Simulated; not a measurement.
# AlBH (doublet): wave-function methods side by side at a displaced geometry (v1), cc-pVDZ, part 2 of 2

Gaussian basis; cc-pVDZ, core rule «outside noble gas», up to 6 orbitals frozen. Earlier steps stand in the parts before.

### 7 CCSDT(Q) on ROHF

in.yaml reads:

```yaml
crystal:
  periodic: [false, false, false]
  atoms:
    - {symbol: B, position_ang: [-0.015433, -0.100990, 0.335976]}
    - {symbol: Al, position_ang: [-0.016266, -0.058502, -1.794552]}
    - {symbol: H, position_ang: [0.031698, 0.159492, 1.458575]}
basis:
  gaussian: {orbitals: cc-pVDZ}
magnetization: {spin_polarized: false, initial_magnetization: 1}
correlation: {method: ccsdt_q, electrons: outside_noble_gas}
```

On the command line:

```sh
dft run in.yaml --threads 1 --pin off --events-out ev --progress --plain --max-ram 2393MiB
```

The log of the run, shortened:

```text
Functional definition: HF
  name "HF"
  cite "Fock, Z. Phys. 61, 126 (1930) doi:10.1007/BF01340294"
  parent pbe
[...]
658 factors; integrals over basis functions are off by at most 1.9e-7 eV
[...]
mean field -7267.11540636 eV, -267.0615653561 hartree, gradient 4.2e-9 eV, S^2 0.750000; 10 other end points of the search recorded, 0 dependent functions left out
[...]
determinant -7267.11540636 eV, -267.0615653561 hartree, with singles and doubles -7270.89505340 eV, -267.2004648228 hartree
determinant -7267.10194806 eV, -267.0610707727 hartree, with singles and doubles -7270.89002840 eV, -267.2002801575 hartree
determinant -7265.31472237 eV, -266.9953914401 hartree, with singles and doubles -7269.39606622 eV, -267.1453780598 hartree
determinant -7267.11540636 eV, -267.0615653561 hartree, with singles and doubles -7270.89599775 eV, -267.2004995270 hartree
determinant -7267.10194806 eV, -267.0610707727 hartree, with singles and doubles -7270.89028021 eV, -267.2002894113 hartree
unrestricted determinant -7267.31948243 eV, -267.0690650131 hartree, S^2 1.2691
6 core orbitals not correlated: weight in the atoms' cores, before any rotation towards them, 1.000 or more for the frozen orbitals, at most 0.000 for the correlated occupied ones
reference -7267.11540636 eV, -267.0615653561 hartree; 4, 3 occupied and 27, 28 virtual orbitals, 658 factors
second order -2.79016538 eV of doubles, -0.04575688 eV of singles
cycle   1  -3.47136140 eV  change   -6.3e-1 eV  update   8.3e-2
[...]
cycle  26  -3.91429349 eV  change   -2.5e-7 eV  update   6.3e-7
perturbative correction -0.00532622 eV, -0.0001957350 hartree
Total energy: -7271.03502608 eV, -267.2056087238 hartree
```

It took 12 s on 1 thread of Intel Xeon at 2.60GHz, shared host.

From the report: correlation -3.9196 eV; T1 0.030; largest double amplitude 0.08.

### 8 CCSDT(Q) on UHF

Changes to in.yaml since step 7:

```diff
@@ -8,3 +8,3 @@
   gaussian: {orbitals: cc-pVDZ}
-magnetization: {spin_polarized: false, initial_magnetization: 1}
+magnetization: {spin_polarized: true, initial_magnetization: 1}
 correlation: {method: ccsdt_q, electrons: outside_noble_gas}
```

Launched as before.

The log of the run, shortened:

```text
Functional definition: HF
  name "HF"
  cite "Fock, Z. Phys. 61, 126 (1930) doi:10.1007/BF01340294"
  parent pbe
[...]
658 factors; integrals over basis functions are off by at most 1.9e-7 eV
[...]
mean field -7267.31948243 eV, -267.0690650131 hartree, gradient 4.0e-8 eV, S^2 1.269060; 38 other end points of the search recorded, 0 dependent functions left out
determinant -7267.31948243 eV, -267.0690650131 hartree, with singles and doubles -7270.83470688 eV, -267.1982471290 hartree
determinant -7267.31152625 eV, -267.0687726289 hartree, with singles and doubles -7270.83083925 eV, -267.1981049964 hartree
determinant -7267.26784656 eV, -267.0671674302 hartree, with singles and doubles -7270.83045146 eV, -267.1980907452 hartree
determinant -7267.22567340 eV, -267.0656175949 hartree, with singles and doubles -7270.89612092 eV, -267.2005040534 hartree
[...]
determinant -7267.26784656 eV, -267.0671674302 hartree, with singles and doubles -7270.87659882 eV, -267.1997866295 hartree
determinant -7267.22567340 eV, -267.0656175949 hartree, with singles and doubles -7270.89780847 eV, -267.2005660697 hartree
determinant -7267.17829539 eV, -267.0638764852 hartree, with singles and doubles -7270.89206605 eV, -267.2003550396 hartree
6 core orbitals not correlated: weight in the atoms' cores, before any rotation towards them, 1.000 or more for the frozen orbitals, at most 0.000 for the correlated occupied ones
reference -7267.22567340 eV, -267.0656175949 hartree; 4, 3 occupied and 27, 28 virtual orbitals, 658 factors
second order -2.66538228 eV of doubles, -0.00000000 eV of singles
cycle   1  -3.28386729 eV  change   -6.2e-1 eV  update   8.6e-2
[...]
cycle  26  -3.80421452 eV  change   -8.3e-8 eV  update   5.7e-7
perturbative correction -0.00537665 eV, -0.0001975882 hartree
Total energy: -7271.03526457 eV, -267.2056174881 hartree
```

Wall time 22 s (1 thread of Intel Xeon at 2.60GHz, shared host).

From the report: ⟨S²⟩ of the determinant 0.870 (pure doublet: 0.75); correlation -3.8096 eV; T1 0.050; largest double amplitude 0.09.

### 9 CASSCF and MRCISD+Q, 7 electrons in 9 orbitals

in.yaml reads:

```yaml
crystal:
  periodic: [false, false, false]
  atoms:
    - {symbol: B, position_ang: [-0.015433, -0.100990, 0.335976]}
    - {symbol: Al, position_ang: [-0.016266, -0.058502, -1.794552]}
    - {symbol: H, position_ang: [0.031698, 0.159492, 1.458575]}
basis:
  gaussian: {orbitals: cc-pVDZ}
magnetization: {spin_polarized: false, initial_magnetization: 1}
correlation: {method: fic_mrcisd_q, electrons: outside_noble_gas, active_space: {window: {electrons: 7, orbitals: 9}, shells: [{species: Al, l: s, shell: 3}, {species: Al, l: p, shell: 3}, {species: B, l: s, shell: 2}, {species: B, l: p, shell: 2}, {species: H, l: s, shell: 1}]}}
```

The command is unchanged.

The log of the run, shortened:

```text
Functional definition: HF
  name "HF"
  cite "Fock, Z. Phys. 61, 126 (1930) doi:10.1007/BF01340294"
  parent pbe
[...]
658 factors; integrals over basis functions are off by at most 1.9e-7 eV
[...]
mean field -7267.11540636 eV, -267.0615653561 hartree, gradient 1.3e-6 eV, S^2 0.750000; 9 other end points of the search recorded, 0 dependent functions left out
reference -7267.11540636 eV, -267.0615653561 hartree; 10, 9 occupied and 27, 28 virtual orbitals, 658 factors
state -7269.07368420 eV, -267.1335307393 hartree
contracted CI cycle   1: correlation 0.00000000 eV, 0.0000000000 hartree, residual 9.41e0 eV
contracted CI cycle   2: correlation -1.75682629 eV, -0.0645621754 hartree, residual 2.21e0 eV
contracted CI cycle   3: correlation -1.85157338 eV, -0.0680440666 hartree, residual 4.98e-1 eV
contracted CI cycle   4: correlation -1.85621275 eV, -0.0682145604 hartree, residual 1.26e-1 eV
contracted CI cycle   5: correlation -1.85650326 eV, -0.0682252366 hartree, residual 3.16e-2 eV
contracted CI cycle   6: correlation -1.85652179 eV, -0.0682259173 hartree, residual 8.05e-3 eV
contracted CI cycle   7: correlation -1.85652300 eV, -0.0682259618 hartree, residual 2.12e-3 eV
contracted CI cycle   8: correlation -1.85652309 eV, -0.0682259650 hartree, residual 6.51e-4 eV
state -7269.07368420 eV, -267.1335307393 hartree; corrected -7271.01881662 eV, -267.2050130372 hartree
Total energy: -7271.01881662 eV, -267.2050130372 hartree
Checks for a lower state left out: starts, orbital_swaps
```

It took 5.5 s on 1 thread of Intel Xeon at 2.60GHz, shared host; peak memory 0.35 GiB.

From the report: 5,292 determinants; active occupations 1.98, 1.95, 1.87, 1.00, 0.08, 0.05, 0.03, 0.02, 0.02.

### 10 CASSCF and MRCISD+Q(relaxed), 7 electrons in 9 orbitals

in.yaml reads:

```yaml
crystal:
  periodic: [false, false, false]
  atoms:
    - {symbol: B, position_ang: [-0.015433, -0.100990, 0.335976]}
    - {symbol: Al, position_ang: [-0.016266, -0.058502, -1.794552]}
    - {symbol: H, position_ang: [0.031698, 0.159492, 1.458575]}
basis:
  gaussian: {orbitals: cc-pVDZ}
magnetization: {spin_polarized: false, initial_magnetization: 1}
correlation: {method: fic_mrcisd_q_relaxed, electrons: outside_noble_gas, active_space: {window: {electrons: 7, orbitals: 9}, shells: [{species: Al, l: s, shell: 3}, {species: Al, l: p, shell: 3}, {species: B, l: s, shell: 2}, {species: B, l: p, shell: 2}, {species: H, l: s, shell: 1}]}}
```

Launched as before.

The log of the run, shortened:

```text
Functional definition: HF
  name "HF"
  cite "Fock, Z. Phys. 61, 126 (1930) doi:10.1007/BF01340294"
  parent pbe
[...]
658 factors; integrals over basis functions are off by at most 1.9e-7 eV
[...]
mean field -7267.11540636 eV, -267.0615653561 hartree, gradient 1.3e-6 eV, S^2 0.750000; 9 other end points of the search recorded, 0 dependent functions left out
reference -7267.11540636 eV, -267.0615653561 hartree; 10, 9 occupied and 27, 28 virtual orbitals, 658 factors
state -7269.07368420 eV, -267.1335307393 hartree
contracted CI cycle   1: correlation 0.00000000 eV, 0.0000000000 hartree, residual 9.41e0 eV
contracted CI cycle   2: correlation -1.75682629 eV, -0.0645621754 hartree, residual 2.40e0 eV
contracted CI cycle   3: correlation -1.87143623 eV, -0.0687740131 hartree, residual 8.29e-1 eV
contracted CI cycle   4: correlation -1.88561080 eV, -0.0692949189 hartree, residual 3.56e-1 eV
[...]
contracted CI cycle   6: correlation -1.88923957 eV, -0.0694282735 hartree, residual 8.25e-2 eV
contracted CI cycle   7: correlation -1.88940117 eV, -0.0694342123 hartree, residual 4.51e-2 eV
contracted CI cycle   8: correlation -1.88945204 eV, -0.0694360817 hartree, residual 2.44e-2 eV
contracted CI cycle   9: correlation -1.88946881 eV, -0.0694366981 hartree, residual 1.46e-2 eV
contracted CI cycle  10: correlation -1.88947504 eV, -0.0694369270 hartree, residual 9.01e-3 eV
contracted CI cycle  11: correlation -1.88947732 eV, -0.0694370107 hartree, residual 5.58e-3 eV
contracted CI cycle  12: correlation -1.88947815 eV, -0.0694370412 hartree, residual 3.38e-3 eV
contracted CI cycle  13: correlation -1.88947844 eV, -0.0694370518 hartree, residual 1.98e-3 eV
contracted CI cycle  14: correlation -1.88947855 eV, -0.0694370558 hartree, residual 1.21e-3 eV
state -7269.07368420 eV, -267.1335307393 hartree; corrected -7271.05744816 eV, -267.2064327200 hartree
Total energy: -7271.05744816 eV, -267.2064327200 hartree
Checks for a lower state left out: starts, orbital_swaps
```

Run time: 7 s. Hardware: 1 thread of Intel Xeon at 2.60GHz, shared host; peak memory 0.35 GiB.

From the report: 5,292 determinants; active occupations 1.98, 1.95, 1.87, 1.00, 0.08, 0.05, 0.03, 0.02, 0.02.

### 11 CASSCF and NEVPT2, 7 electrons in 9 orbitals

in.yaml reads:

```yaml
crystal:
  periodic: [false, false, false]
  atoms:
    - {symbol: B, position_ang: [-0.015433, -0.100990, 0.335976]}
    - {symbol: Al, position_ang: [-0.016266, -0.058502, -1.794552]}
    - {symbol: H, position_ang: [0.031698, 0.159492, 1.458575]}
basis:
  gaussian: {orbitals: cc-pVDZ}
magnetization: {spin_polarized: false, initial_magnetization: 1}
correlation: {method: sc_nevpt2, electrons: outside_noble_gas, active_space: {window: {electrons: 7, orbitals: 9}, shells: [{species: Al, l: s, shell: 3}, {species: Al, l: p, shell: 3}, {species: B, l: s, shell: 2}, {species: B, l: p, shell: 2}, {species: H, l: s, shell: 1}]}}
```

Same command.

The log of the run, shortened:

```text
Functional definition: HF
  name "HF"
  cite "Fock, Z. Phys. 61, 126 (1930) doi:10.1007/BF01340294"
  parent pbe
[...]
658 factors; integrals over basis functions are off by at most 1.9e-7 eV
[...]
mean field -7267.11540636 eV, -267.0615653561 hartree, gradient 1.3e-6 eV, S^2 0.750000; 9 other end points of the search recorded, 0 dependent functions left out
reference -7267.11540636 eV, -267.0615653561 hartree; 10, 9 occupied and 27, 28 virtual orbitals, 658 factors
state -7269.07368420 eV, -267.1335307393 hartree
state -7269.07368420 eV, -267.1335307393 hartree; corrected -7270.43600079 eV, -267.1835949505 hartree
Total energy: -7270.43600079 eV, -267.1835949505 hartree
Checks for a lower state left out: starts, orbital_swaps
```

Run time: 3.6 s. Hardware: 1 thread of Intel Xeon at 2.60GHz, shared host.

From the report: 5,292 determinants; active occupations 1.98, 1.95, 1.87, 1.00, 0.08, 0.05, 0.03, 0.02, 0.02.

### 12 Natural occupations

Natural occupations of the CASSCF valence state about the gap (report; correlated orbitals 1 to 9): 1.982, 1.948, 1.868, 0.999, 0.077, 0.055, 0.033, 0.022, 0.015. The count of effectively unpaired electrons, Σ n²(2 − n)², is 1.11; a single determinant of this spin has 1.

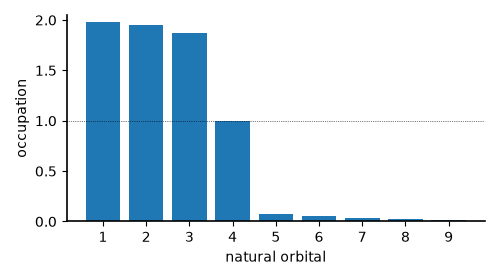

Natural occupations of the CASSCF valence state.

### 13 The ladder

The yardstick is UCCSDT(Q), where the cluster series has nearly closed. Rows without a time are mean-field rows or come out of runs for another level: lower rungs of the coupled-cluster runs, CASSCF and MRCISD of the multireference runs, or the Hartree-Fock search. The times of RCCSD(T), UCCSD(T) include forces.

Differences are taken before rounding.

```csv
method,energy from the lowest ROHF (kJ/mol),from UCCSDT(Q) (kJ/mol),time
ROHF,0.0,+378.2,
UHF,-19.7,+358.5,1.6 s
RMP2,-273.6,+104.6,
UMP2,-267.8,+110.4,
CISD,-341.0,+37.2,1.2 s
RCCSD,-364.8,+13.4,
UCCSD,-364.9,+13.3,
RCCSD(T),-374.5,+3.7,6.5 s
UCCSD(T),-374.5,+3.7,13 s
BCCD(T),-374.6,+3.6,5.5 s
RCCSDT,-377.7,+0.5,
UCCSDT,-377.7,+0.5,
RCCSDT(Q),-378.2,0.0,12 s
UCCSDT(Q),-378.2,0,22 s
CASSCF valence,-188.9,+189.3,
NEVPT2 valence,-320.4,+57.8,3.6 s
MRCISD valence,-368.1,+10.1,
MRCISD+Q valence,-376.6,+1.6,5.5 s
MRCISD+Q(relaxed) valence,-380.4,-2.1,7 s
```

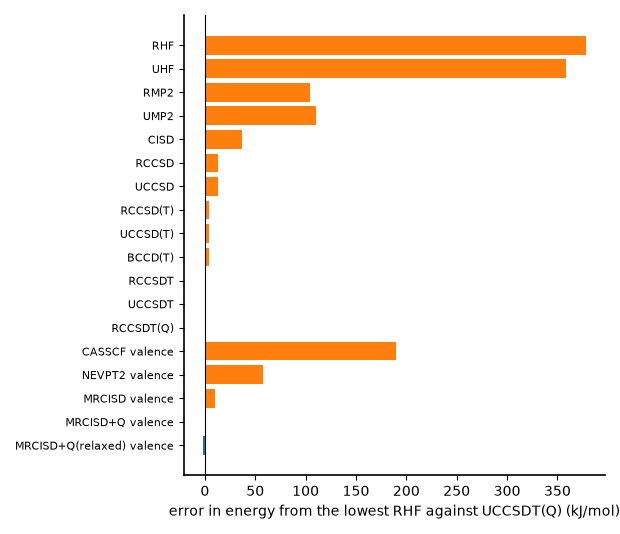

Error of each method against UCCSDT(Q).

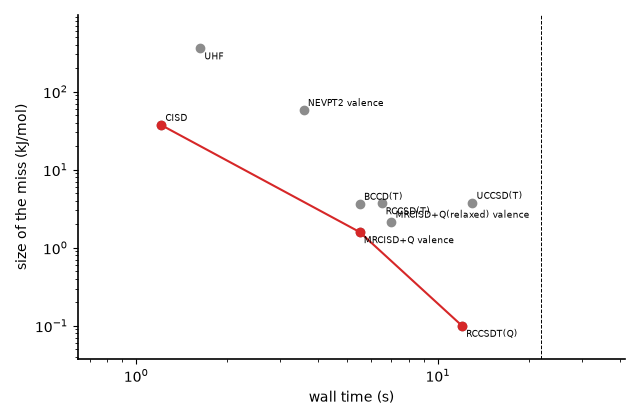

Miss against cost. Red marks the levels that no quicker level drawn beats (of those quicker than the yardstick), and the dashed line is the time of UCCSDT(Q). Misses under 0.1 kJ/mol are drawn at that value. Times are from a shared host.

### 14 Outcome

What follows sums up all 2 parts.

| quantity | value |
| --- | --- |
| UCCSDT(Q) from the ROHF energy | -3.9199 eV |
| RMP2 from UCCSDT(Q) | +104.6 kJ/mol |
| UMP2 from UCCSDT(Q) | +110.4 kJ/mol |
| RCCSD from UCCSDT(Q) | +13.4 kJ/mol |
| RCCSD(T) from UCCSDT(Q) | +3.7 kJ/mol |
| UCCSD(T) from UCCSDT(Q) | +3.7 kJ/mol |
| RCCSDT(Q) from UCCSDT(Q) | 0.0 kJ/mol |
| NEVPT2 valence from UCCSDT(Q) | +57.8 kJ/mol |
| MRCISD+Q valence from UCCSDT(Q) | +1.6 kJ/mol |
| MRCISD+Q(relaxed) valence from UCCSDT(Q) | -2.1 kJ/mol |
| levels within 1 kcal/mol (43 meV) | RCCSD(T), UCCSD(T), BCCD(T), RCCSDT, UCCSDT, RCCSDT(Q), MRCISD+Q valence, MRCISD+Q(relaxed) valence |
| T1 diagnostic | 0.027 |
| effectively unpaired electrons | 1.11 |

In words: RCCSD(T) lands +3.7 kJ/mol from the yardstick (1.0 % of the correlation energy). One determinant dominates. Of the multireference levels listed MRCISD+Q valence comes nearest in total energy (+1.6 kJ/mol), which doesn't show that its space is the better one. Coupled cluster took another determinant than the lowest Hartree-Fock one. These misses are within one basis, not against nature; the frozen cores of restricted and unrestricted runs differ, which can shift their rows.

With open shells the CI space here admits some higher excitations, so it is larger than plain CISD.

RCCSDT(Q) reaches 0.0 kJ/mol from the reference in 12 s, where UCCSDT(Q) took 22 s; the quickest level in the cost chart, CISD, takes 1.2 s and misses by 37.2 kJ/mol.
